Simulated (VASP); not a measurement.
# Phonon branches of Ni₃Pb₂Se₂

Ni₃Pb₂Se₂ in the trigonal space group R3̄m; a = 5.558 Å and c = 14.228 Å. Frequencies computed with PBEsol in VASP by finite displacements in a supercell (a plane-wave cutoff of 350 eV and 4 × 4 × 4 k-points in the supercell). The density of states beside it is slightly smoothed.

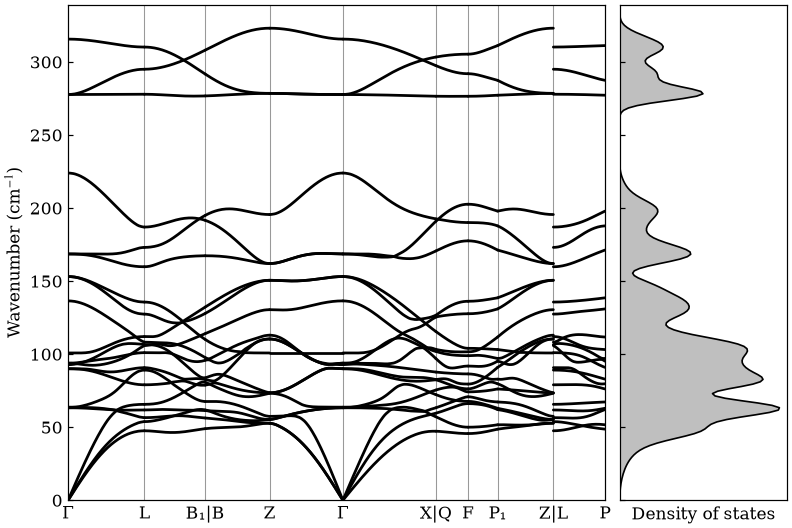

On the lines shown the spectrum ends at 323 cm⁻¹, at Z. Between 224 and 276 cm⁻¹ there are no modes; this gap parts the lower 18 branches from the upper 3. Half of the modes lie below 103 cm⁻¹. The zero-point energy comes to 24 meV per atom.

The run is spin-polarised.

The run (VASP, finite displacements, PBEsol, spin-polarised, Ni3Pb2Se2, 28 atoms, k-mesh 4×4×4, cutoff 350 eV) took 1.8 h on 4 MPI ranks of AMD EPYC 9R14 (Zen 4), shared host.
